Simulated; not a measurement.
# Run report: Ti8O15 (charge −1), geometry relaxation (part 1 of 3)

System: Ti8O15 (defect cell, 23 atoms in the cell, total charge −1).
Method: DFT PBE, scalar-relativistic, plane waves, PAW, PAW set soft_1, spin-polarised.

The structure derives from an entry of the Crystallography Open Database. It belongs to a series of runs on one base structure; here: end point A relaxed. Figures and captions count atoms from 1; the log counts them from 0 in places.

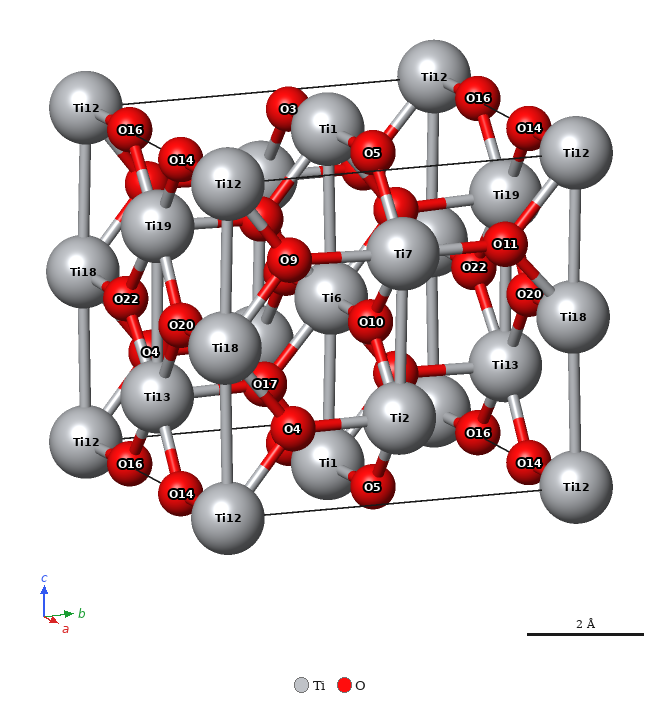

Figure 1. The structure as given in the input (ball-and-stick view of the cell of the calculation, seen slightly off an axis; atoms are numbered from 1 in the order of the input). An atom can appear more than once, as a periodic image. Near neighbours in the periodic cell (some may lie outside the picture): Ti has 6 O at 1.86 to 2.12 Å and 2 Ti at 2.89 to 3.03 Å; Ti has 5 O at 1.85 to 2.03 Å and 2 Ti at 2.90 to 3.02 Å; O has 3 Ti at 1.85 to 2.12 Å.

The input
```yaml
crystal:
  lattice:
    - [-4.594, -4.594, 0.0]
    - [4.594, -4.594, 0.0]
    - [0.0, 0.0, 5.918]
  atoms:
    - { symbol: Ti, position: [0.5009756, 0.4937075, 0.0051175] }
    - { symbol: Ti, position: [-0.0029962, 0.4968183, 0.2535812] }
    - { symbol: O, position: [0.203643, 0.502358, -0.0039067] }
    - { symbol: O, position: [-0.0044444, 0.1920901, 0.2495096], spin: 1.0 }
    - { symbol: O, position: [0.8078649, 0.4984796, 0.004472] }
    - { symbol: Ti, position: [0.4998049, 0.5042303, 0.4987015] }
    - { symbol: Ti, position: [0.0013562, 0.5055671, 0.7450525] }
    - { symbol: O, position: [0.196849, 0.4979642, 0.5039413] }
    - { symbol: O, position: [0.0005648, 0.1800332, 0.756191] }
    - { symbol: O, position: [0.8103444, 0.4905048, 0.4991363] }
    - { symbol: O, position: [0.0008405, 0.7996961, 0.7460415] }
    - { symbol: Ti, position: [0.0015741, 0.0027705, 0.0007807] }
    - { symbol: Ti, position: [0.4995928, 0.0043169, 0.2497952] }
    - { symbol: O, position: [0.6900808, -0.0056133, 0.0036147] }
    - { symbol: O, position: [0.4978226, 0.6903327, 0.2549507] }
    - { symbol: O, position: [0.3036128, 0.0053277, 0.0038543] }
    - { symbol: O, position: [0.5008536, 0.312237, 0.2583222] }
    - { symbol: Ti, position: [-0.0005631, -0.0048984, 0.5102994] }
    - { symbol: Ti, position: [0.5076674, 0.0023193, 0.7611974] }
    - { symbol: O, position: [0.6898634, -0.0049972, 0.5074362] }
    - { symbol: O, position: [0.5022484, 0.6889938, 0.7463813] }
    - { symbol: O, position: [0.3022644, -0.0054867, 0.498838] }
    - { symbol: O, position: [0.4995919, 0.3019325, 0.7535605] }
magnetization:
  spin_polarized: true
total_charge: -1
basis:
  ecutwfc: 420.0
kpoints:
  mp_grid: { grid: [2, 2, 2] }
hamiltonian:
  xc: pbe
  pseudopotentials: { kind: paw, paw: { folder: soft_1 } }
scf:
  occupations: { method: fermi_dirac, width: 0.02 }
  lower_state_search: "off"
relax:
  f_tol: 0.03
  max_steps: 60
  adjacent_minimum: "off"
```

Machine: 4 threads of Arm Neoverse V2, 24 GiB of memory available, shared host.

Launch command:
```bash
dft run input.yaml --threads 4 --pin off --max-ram 10240MiB --backend cpu --events-out ev --progress --plain --runs-dir out
```

Output
```
Engine: dft, aarch64-unknown-linux-gnu
Pseudopotentials: kind: paw
Pseudopotential: Ti, paw, valence charge 12, recommended cutoff 420 eV (normal), [file]
Pseudopotential: O, paw, valence charge 6, recommended cutoff 420 eV (normal), [file]
Functional definition: PBE
  parameter kappa = 0.804
  parameter beta = 0.06672455060314922
  exchange = pbe_x(kappa = kappa, mu = beta*pi^2/3)
  correlation = pbe_c(beta = beta)
Crystal: 23 atoms, lattice volume = 249.797 Å³
Basis set: ecut = 420 eV, 4911 PW (Γ), exchange–correlation on 90×90×80 points (8 copies of the dense FFT grid, shifted against one another)
Bands: 117, of which v1, the nominal top of the filled ones, is band 94 counted from 1 (93 counted from 0)
Symmetry: 1 space group operations
Space group: P1 (ITA 1), of the structure as read, at distance tolerance 6.3e-5 Å
Magnetic group: BNS 1.1 (UNI 1), of the structure as read, at distance tolerance 6.3e-5 Å
k-points: 8
Non-local potential: Ti, projectors of the file, l = 0: 3, l = 1: 2, l = 2: 3, l = 3: 1
Non-local potential: O, projectors of the file, l = 0: 2, l = 1: 2, l = 2: 1
PAW form: soft (Blöchl's): semilocal exchange-correlation on the pseudo side does not see the compensation charge
PAW one-centre angular grid: Ti, 590 points (default); XC on 64 Gauss nodes
PAW one-centre angular grid: O, 110 points (default); XC on 64 Gauss nodes
Initial density: superposition of atomic densities (chi_scale 0.1, normalization cell, long waves kept (reshape's long-wave potential 0.14 eV rms))
Starting moments: Σ|m| = 1 μB on 1 of 23 sites
Initial wavefunctions: pseudopotential atomic-orbital guess
Functional: x = pbe(κ = 0.804, μ = 0.2195149727645171), c = pbe(β = 0.06672455060314922)
SCF iter   1: F=—  HF=-28527.668847 eV  |F-HF|=—  |Δ(HF+E_count)|=         —  Δρ=3.57e-2 (↑3.33e-2 ↓3.57e-2)  dr2=1.24e1  dr2_m=5.41e-1  M=0.118 μB ∫|m|=0.320 μB  β_m=0.30  ethr=3.10e-3  ⟨swp⟩=4.5  Hψ=5872  notcnv=0  defer=18
preconditioner: auto → Resta (q_TF=auto, 2.600 Å⁻¹)  ε∞=8.3  [insulator: Δε(μ)=0.049 eV  Ē_g=9.650 eV  σ=0.020 eV  W_gap=0.51  n_scr=80 (ndim 8)  ℏωp=26.1 eV  f_vac=0.000  D(μ)=10.92/eV (n_scr^D=84)  ε∞_Penn≈8.3]
spin=Collinear: Resta preconditioning applied to the charge; magnetization (m = ρ↑ − ρ↓) channel mixes plain (no charge-response kernel on spin).
SCF iter   2: F=—  HF=-28527.204070 eV  |F-HF|=—  |Δ(HF+E_count)|=   4.65e-1  Δρ=2.47e-2 (↑2.33e-2 ↓2.47e-2)  dr2=5.01e0  dr2_m=3.25e-1  M=0.099 μB ∫|m|=0.278 μB  β_m=0.30  ethr=3.10e-3  ⟨swp⟩=2.0  Hψ=2322  notcnv=0  defer=187
SCF iter   3: F=—  HF=-28527.143480 eV  |F-HF|=—  |Δ(HF+E_count)|=   6.06e-2  Δρ=1.90e-2 (↑1.81e-2 ↓1.90e-2)  dr2=3.17e0  dr2_m=1.90e-1  M=0.090 μB ∫|m|=0.223 μB  β_m=0.30  ethr=2.68e-3  ⟨swp⟩=2.9  Hψ=3604  notcnv=0  defer=171
SCF iter   4: F=—  HF=-28527.164970 eV  |F-HF|=—  |Δ(HF+E_count)|=   2.15e-2  Δρ=1.26e-2 (↑1.26e-2 ↓1.21e-2)  dr2=1.49e0  dr2_m=1.12e-1  M=0.099 μB ∫|m|=0.210 μB  β_m=0.30  ethr=1.69e-3  ⟨swp⟩=3.1  Hψ=3379  notcnv=0  defer=187
SCF iter   5: F=—  HF=-28527.158635 eV  |F-HF|=—  |Δ(HF+E_count)|=   6.33e-3  Δρ=8.15e-3 (↑8.15e-3 ↓7.34e-3)  dr2=4.05e-1  dr2_m=6.85e-2  M=0.051 μB ∫|m|=0.162 μB  β_m=0.30  ethr=7.98e-4  ⟨swp⟩=2.8  Hψ=2401  notcnv=0  defer=190
SCF iter   6: F=—  HF=-28527.167004 eV  |F-HF|=—  |Δ(HF+E_count)|=   8.37e-3  Δρ=5.27e-3 (↑5.27e-3 ↓4.79e-3)  dr2=8.23e-2  dr2_m=4.05e-2  M=0.053 μB ∫|m|=0.151 μB  β_m=0.30  ethr=2.16e-4  ⟨swp⟩=2.8  Hψ=2124  notcnv=0  defer=204
SCF iter   7: F=—  HF=-28527.182928 eV  |F-HF|=—  |Δ(HF+E_count)|=   1.59e-2  Δρ=3.73e-3 (↑3.73e-3 ↓3.60e-3)  dr2=2.19e-2  dr2_m=2.40e-2  M=0.076 μB ∫|m|=0.155 μB  β_m=0.30  ethr=4.40e-5  ⟨swp⟩=2.6  Hψ=2120  notcnv=0  defer=206
SCF iter   8: F=—  HF=-28527.199558 eV  |F-HF|=—  |Δ(HF+E_count)|=   1.66e-2  Δρ=2.81e-3 (↑2.68e-3 ↓2.81e-3)  dr2=9.93e-3  dr2_m=1.44e-2  M=0.093 μB ∫|m|=0.160 μB  β_m=0.30  ethr=1.17e-5  ⟨swp⟩=2.3  Hψ=2760  notcnv=0  defer=206
SCF iter   9: F=—  HF=-28527.208416 eV  |F-HF|=—  |Δ(HF+E_count)|=   8.86e-3  Δρ=2.08e-3 (↑2.02e-3 ↓2.08e-3)  dr2=5.47e-3  dr2_m=8.77e-3  M=0.094 μB ∫|m|=0.159 μB  β_m=0.30  ethr=5.31e-6  ⟨swp⟩=2.2  Hψ=2543  notcnv=0  defer=206
Mixer restart at iter 9: flushing history
spin-set hold released at iteration 9 (site moments contracting): the magnetisation degrees of freedom join the quasi-Newton model from the next iteration; the mixer history was flushed
SCF iter  10: F=—  HF=-28527.210517 eV  |F-HF|=—  |Δ(HF+E_count)|=   2.10e-3  Δρ=1.68e-3 (↑1.59e-3 ↓1.68e-3)  dr2=6.21e-3  dr2_m=5.35e-3  M=0.113 μB ∫|m|=0.173 μB  β_m=0.45  ethr=2.92e-6  ⟨swp⟩=2.0  Hψ=2527  notcnv=0  defer=206
SCF iter  11: F=—  HF=-28527.212861 eV  |F-HF|=—  |Δ(HF+E_count)|=   2.34e-3  Δρ=1.33e-3 (↑1.32e-3 ↓1.33e-3)  dr2=1.25e-2  dr2_m=2.63e-3  M=0.113 μB ∫|m|=0.175 μB  β_m=0.39  ethr=2.92e-6  ⟨swp⟩=2.4  Hψ=2657  notcnv=0  defer=206
SCF iter  12: F=—  HF=-28527.214563 eV  |F-HF|=—  |Δ(HF+E_count)|=   1.70e-3  Δρ=5.25e-4 (↑5.25e-4 ↓4.74e-4)  dr2=1.28e-3  dr2_m=3.93e-4  M=0.147 μB ∫|m|=0.213 μB  β_m=0.43  ethr=2.92e-6  ⟨swp⟩=2.1  Hψ=2714  notcnv=0  defer=206
SCF iter  13: F=—  HF=-28527.215219 eV  |F-HF|=—  |Δ(HF+E_count)|=   6.56e-4  Δρ=3.98e-4 (↑2.32e-4 ↓3.98e-4)  dr2=4.70e-4  dr2_m=1.93e-4  M=0.164 μB ∫|m|=0.239 μB  β_m=0.72  ethr=6.83e-7  ⟨swp⟩=2.0  Hψ=2615  notcnv=0  defer=206
SCF iter  14: F=—  HF=-28527.215969 eV  |F-HF|=—  |Δ(HF+E_count)|=   7.50e-4  Δρ=3.78e-4 (↑2.25e-4 ↓3.78e-4)  dr2=6.73e-4  dr2_m=1.50e-4  M=0.182 μB ∫|m|=0.280 μB  β_m=0.80  ethr=2.52e-7  ⟨swp⟩=2.5  Hψ=2671  notcnv=0  defer=206
SCF iter  15: F=—  HF=-28527.217274 eV  |F-HF|=—  |Δ(HF+E_count)|=   1.31e-3  Δρ=5.26e-4 (↑2.87e-4 ↓5.26e-4)  dr2=2.10e-3  dr2_m=1.93e-4  M=0.199 μB ∫|m|=0.372 μB  β_m=0.28  ethr=2.52e-7  ⟨swp⟩=2.9  Hψ=3327  notcnv=0  defer=206  recentre
SCF iter  16: F=—  HF=-28527.216709 eV  |F-HF|=—  |Δ(HF+E_count)|=   5.65e-4  Δρ=3.31e-4 (↑2.77e-4 ↓3.31e-4)  dr2=1.60e-4  dr2_m=1.89e-4  M=0.173 μB ∫|m|=0.333 μB  β_m=0.95  ethr=2.52e-7  ⟨swp⟩=2.4  Hψ=3094  notcnv=0  defer=206
SCF iter  17: F=—  HF=-28527.217693 eV  |F-HF|=—  |Δ(HF+E_count)|=   9.84e-4  Δρ=5.43e-4 (↑3.17e-4 ↓5.43e-4)  dr2=5.67e-4  dr2_m=3.95e-4  M=0.157 μB ∫|m|=0.408 μB  β_m=0.98  ethr=8.56e-8  ⟨swp⟩=2.9  Hψ=3218  notcnv=0  defer=206  recentre
SCF iter  18: F=—  HF=-28527.217555 eV  |F-HF|=—  |Δ(HF+E_count)|=   1.38e-4  Δρ=5.31e-4 (↑2.95e-4 ↓5.31e-4)  dr2=6.54e-4  dr2_m=3.55e-4  M=0.163 μB ∫|m|=0.397 μB  β_m=0.99  ethr=8.56e-8  ⟨swp⟩=1.9  Hψ=1839  notcnv=0  defer=206
SCF iter  19: F=—  HF=-28527.218231 eV  |F-HF|=—  |Δ(HF+E_count)|=   6.76e-4  Δρ=5.92e-4 (↑5.11e-4 ↓5.92e-4)  dr2=5.96e-4  dr2_m=6.34e-4  M=0.090 μB ∫|m|=0.436 μB  β_m=0.99  ethr=8.56e-8  ⟨swp⟩=2.0  Hψ=3191  notcnv=0  defer=206
SCF iter  20: F=—  HF=-28527.218897 eV  |F-HF|=—  |Δ(HF+E_count)|=   6.66e-4  Δρ=7.91e-4 (↑4.82e-4 ↓7.91e-4)  dr2=9.16e-4  dr2_m=8.57e-4  M=0.020 μB ∫|m|=0.471 μB  β_m=1.00  ethr=8.56e-8  ⟨swp⟩=2.1  Hψ=3281  notcnv=0  defer=206
SCF iter  21: F=—  HF=-28527.217922 eV  |F-HF|=—  |Δ(HF+E_count)|=   9.75e-4  Δρ=7.13e-4 (↑6.05e-4 ↓7.13e-4)  dr2=8.74e-4  dr2_m=9.17e-4  M=0.025 μB ∫|m|=0.419 μB  β_m=0.21  ethr=8.56e-8  ⟨swp⟩=2.9  Hψ=3247  notcnv=0  defer=206
SCF iter  22: F=—  HF=-28527.217842 eV  |F-HF|=—  |Δ(HF+E_count)|=   7.94e-5  Δρ=6.92e-4 (↑6.75e-4 ↓6.92e-4)  dr2=1.10e-4  dr2_m=1.06e-3  M=-0.013 μB ∫|m|=0.422 μB  β_m=0.43  ethr=8.56e-8  ⟨swp⟩=2.2  Hψ=3128  notcnv=0  defer=205
SCF iter  23: F=—  HF=-28527.217927 eV  |F-HF|=—  |Δ(HF+E_count)|=   8.42e-5  Δρ=5.04e-4 (↑5.04e-4 ↓5.00e-4)  dr2=2.20e-4  dr2_m=5.55e-4  M=0.103 μB ∫|m|=0.417 μB  β_m=0.87  ethr=5.89e-8  ⟨swp⟩=2.9  Hψ=3256  notcnv=0  defer=205
SCF iter  24: F=—  HF=-28527.218436 eV  |F-HF|=—  |Δ(HF+E_count)|=   5.10e-4  Δρ=4.27e-4 (↑3.98e-4 ↓4.27e-4)  dr2=1.92e-4  dr2_m=3.48e-4  M=0.220 μB ∫|m|=0.522 μB  β_m=0.94  ethr=5.89e-8  ⟨swp⟩=3.6  Hψ=4008  notcnv=0  defer=202
SCF iter  25: F=—  HF=-28527.218202 eV  |F-HF|=—  |Δ(HF+E_count)|=   2.35e-4  Δρ=4.31e-4 (↑4.31e-4 ↓3.74e-4)  dr2=9.79e-5  dr2_m=3.52e-4  M=0.260 μB ∫|m|=0.549 μB  β_m=0.62  ethr=5.89e-8  ⟨swp⟩=2.6  Hψ=3293  notcnv=0  defer=202
SCF iter  26: F=—  HF=-28527.217821 eV  |F-HF|=—  |Δ(HF+E_count)|=   3.80e-4  Δρ=2.83e-4 (↑2.83e-4 ↓2.82e-4)  dr2=3.35e-4  dr2_m=1.39e-4  M=0.340 μB ∫|m|=0.558 μB  β_m=0.98  ethr=5.24e-8  ⟨swp⟩=2.0  Hψ=3187  notcnv=0  defer=202
SCF iter  27: F=—  HF=-28527.218323 eV  |F-HF|=—  |Δ(HF+E_count)|=   5.01e-4  Δρ=4.47e-4 (↑4.47e-4 ↓3.27e-4)  dr2=3.36e-4  dr2_m=3.06e-4  M=0.242 μB ∫|m|=0.529 μB  β_m=0.72  ethr=5.24e-8  ⟨swp⟩=2.5  Hψ=3263  notcnv=0  defer=202
SCF iter  28: F=—  HF=-28527.218909 eV  |F-HF|=—  |Δ(HF+E_count)|=   5.86e-4  Δρ=5.48e-4 (↑5.48e-4 ↓3.90e-4)  dr2=1.09e-3  dr2_m=3.49e-4  M=0.190 μB ∫|m|=0.571 μB  β_m=0.89  ethr=5.24e-8  ⟨swp⟩=3.0  Hψ=3638  notcnv=0  defer=202
SCF iter  29: F=—  HF=-28527.219587 eV  |F-HF|=—  |Δ(HF+E_count)|=   6.79e-4  Δρ=9.07e-4 (↑3.87e-4 ↓9.07e-4)  dr2=5.34e-3  dr2_m=4.88e-4  M=0.107 μB ∫|m|=0.528 μB  β_m=0.84  ethr=5.24e-8  ⟨swp⟩=3.1  Hψ=4011  notcnv=0  defer=202  recentre
SCF iter  30: F=—  HF=-28527.218854 eV  |F-HF|=—  |Δ(HF+E_count)|=   7.33e-4  Δρ=4.80e-4 (↑4.80e-4 ↓4.20e-4)  dr2=6.86e-4  dr2_m=3.60e-4  M=0.180 μB ∫|m|=0.592 μB  β_m=0.37  ethr=5.24e-8  ⟨swp⟩=3.2  Hψ=4039  notcnv=0  defer=203
[...]
Mixer restart at iter 41: flushing history
  greatest PAW one-centre occupation: 0.999 electrons in one spin orbital (limit 2), on the Ti atom at site 17 (counted from 0), in its partial waves of l = 0
relax step   1: F+E_penalty+E_count = -28527.22417879 eV  Δ(F+E_penalty+E_count) = +0.000e0 eV  max|allowed force component| = 1.305e0 eV/Å  Δτ_max = 0.0000 Å  (46 SCF iters, dr2 threshold 2.25e-5 eV, accepted)
Initial density: handed on by an earlier stage of this run
Starting moments: Σ|m| = 1 μB on 1 of 23 sites; this step starts from the density that it was given
Initial wavefunctions: those handed on with the density
preconditioner: auto → Kerker (q_TF=auto, 2.600 Å⁻¹)  [metal: Δε(μ)=0.034 eV  Ē_g=9.552 eV  σ=0.020 eV  W_gap=0.39  n_scr=80 (ndim 8)  ℏωp=26.1 eV  f_vac=0.013  D(μ)=11.42/eV (n_scr^D=92)]
spin=Collinear: Kerker preconditioning applied to the charge; magnetization (m = ρ↑ − ρ↓) channel mixes plain (no charge-response kernel on spin).
  greatest PAW one-centre occupation: 0.999 electrons in one spin orbital (limit 2), on the Ti atom at site 6 (counted from 0), in its partial waves of l = 0
relax step   2: F+E_penalty+E_count = -28527.67278566 eV  Δ(F+E_penalty+E_count) = -4.486e-1 eV  max|allowed force component| = 6.972e-1 eV/Å  Δτ_max = 0.0868 Å  (14 SCF iters, dr2 threshold 1.00e-4 eV, accepted)
preconditioner: auto → Kerker (q_TF=auto, 2.600 Å⁻¹)  [metal: Δε(μ)=0.016 eV  Ē_g=9.580 eV  σ=0.020 eV  W_gap=0.19  n_scr=80 (ndim 8)  ℏωp=26.1 eV  f_vac=0.014  D(μ)=13.21/eV (n_scr^D=136)]
spin=Collinear: Kerker preconditioning applied to the charge; magnetization (m = ρ↑ − ρ↓) channel mixes plain (no charge-response kernel on spin).
relax step   3: F+E_penalty+E_count = -28527.94970551 eV  Δ(F+E_penalty+E_count) = -2.769e-1 eV  max|allowed force component| = 3.401e-1 eV/Å  Δτ_max = 0.1025 Å  (16 SCF iters, dr2 threshold 3.04e-5 eV, accepted)
preconditioner: auto → Kerker (q_TF=auto, 2.600 Å⁻¹)  [metal: Δε(μ)=0.067 eV  Ē_g=9.570 eV  σ=0.020 eV  W_gap=0.49  n_scr=80 (ndim 8)  ℏωp=26.1 eV  f_vac=0.014  D(μ)=9.34/eV (n_scr^D=80)]
spin=Collinear: Kerker preconditioning applied to the charge; magnetization (m = ρ↑ − ρ↓) channel mixes plain (no charge-response kernel on spin).
relax step   4: F+E_penalty+E_count = -28527.98802360 eV  Δ(F+E_penalty+E_count) = -3.832e-2 eV  max|allowed force component| = 4.139e-1 eV/Å  Δτ_max = 0.0332 Å  (11 SCF iters, dr2 threshold 2.75e-5 eV, accepted)
preconditioner: auto → Kerker (q_TF=auto, 2.600 Å⁻¹)  [metal: Δε(μ)=0.006 eV  Ē_g=9.647 eV  σ=0.020 eV  W_gap=0.07  n_scr=80 (ndim 8)  ℏωp=26.1 eV  f_vac=0.016  D(μ)=9.17/eV (n_scr^D=80)]
spin=Collinear: Kerker preconditioning applied to the charge; magnetization (m = ρ↑ − ρ↓) channel mixes plain (no charge-response kernel on spin).
relax step   5: F+E_penalty+E_count = -28528.00644872 eV  Δ(F+E_penalty+E_count) = -1.843e-2 eV  max|allowed force component| = 9.063e-1 eV/Å  Δτ_max = 0.1006 Å  (15 SCF iters, dr2 threshold 4.08e-5 eV, accepted)
preconditioner: auto → Kerker (q_TF=auto, 2.600 Å⁻¹)  [metal: Δε(μ)=0.029 eV  Ē_g=9.666 eV  σ=0.020 eV  W_gap=0.33  n_scr=80 (ndim 8)  ℏωp=26.1 eV  f_vac=0.026  D(μ)=7.85/eV (n_scr^D=56)]
spin=Collinear: Kerker preconditioning applied to the charge; magnetization (m = ρ↑ − ρ↓) channel mixes plain (no charge-response kernel on spin).
relax step   6: F+E_penalty+E_count = -28528.06472924 eV  Δ(F+E_penalty+E_count) = -5.828e-2 eV  max|allowed force component| = 3.276e-1 eV/Å  Δτ_max = 0.0281 Å  (9 SCF iters, dr2 threshold 1.00e-4 eV, accepted)
preconditioner: auto → Kerker (q_TF=auto, 2.600 Å⁻¹)  [metal: Δε(μ)=0.023 eV  Ē_g=9.726 eV  σ=0.020 eV  W_gap=0.27  n_scr=80 (ndim 8)  ℏωp=26.1 eV  f_vac=0.031  D(μ)=8.24/eV (n_scr^D=72)]
spin=Collinear: Kerker preconditioning applied to the charge; magnetization (m = ρ↑ − ρ↓) channel mixes plain (no charge-response kernel on spin).
Mixer restart at iter 33: flushing history
relax step   7: F+E_penalty+E_count = -28528.09688284 eV  Δ(F+E_penalty+E_count) = -3.215e-2 eV  max|allowed force component| = 6.707e-1 eV/Å  Δτ_max = 0.1534 Å  (38 SCF iters, dr2 threshold 1.40e-5 eV, accepted)
preconditioner: auto → Kerker (q_TF=auto, 2.600 Å⁻¹)  [metal: Δε(μ)=0.061 eV  Ē_g=9.734 eV  σ=0.020 eV  W_gap=0.50  n_scr=80 (ndim 8)  ℏωp=26.1 eV  f_vac=0.034  D(μ)=5.99/eV (n_scr^D=30)]
spin=Collinear: Kerker preconditioning applied to the charge; magnetization (m = ρ↑ − ρ↓) channel mixes plain (no charge-response kernel on spin).
  greatest PAW one-centre occupation: 0.999 electrons in one spin orbital (limit 2), on the Ti atom at site 18 (counted from 0), in its partial waves of l = 0
```

Run time: the PBE relaxation behind this (23 atoms in its input) took 5.3 min on 4 threads of Arm Neoverse V2. The machine was shared, so the time is rough. The program was a development build.
